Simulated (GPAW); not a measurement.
# The Al K edge of Al₂Pt: what the core hole does

Al₂Pt (space group Fm3̄m, No. 225); a = 5.910 Å. The nearest neighbours of the Al atom in question are four Pt at 2.56 Å and six Al at 2.96 Å. GPAW gave the spectrum, with LDA and dipole transitions into the empty bands. The lines are broadened by a Gaussian of 0.9 eV full width that widens to 3.5 eV at 25 eV.

Both curves are for the same site and scaled to the same mean over the first 20 eV, so a change of the whole doesn't show. Each counts energy from its own Fermi level.

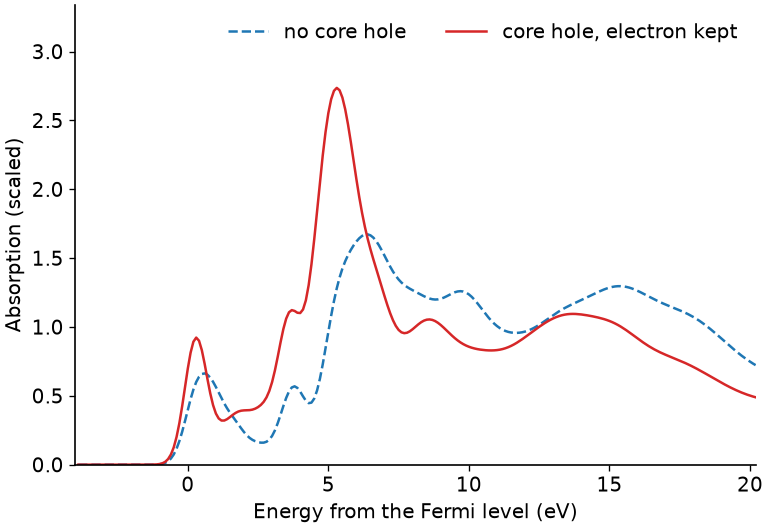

With the hole, the first 6 eV of the scaled curve hold 1.9 times the weight that they hold without it. Point by point the curves differ by up to 58 % of the greatest height. One expects this: the hole pulls the empty states of its own atom down. The cell is small for a core hole: its images are 5.9 Å away. Part of the fall towards the end of the range may be lost weight, since the method's partial waves grow incomplete there.

Values given without a source come from calculations.

Run times and hardware (GPAW, LDA, Al2Pt, cutoff 430 eV), all on 4 MPI ranks of AMD EPYC 9R14 (Zen 4), shared host:

| run | atoms | k-mesh | spectrum's k-mesh | empty bands | core hole | wall time |
| --- | --- | --- | --- | --- | --- | --- |
| SCF | 3 | 7×7×7 | – | – | – | 4 s |
| core-level spectrum | 3 | 10×10×10 | 9×9×9 | 39 | – | 14 s |
| core-level spectrum | 12 | 4×4×4 | 5×5×5 | 146 | XCH | 53 s |
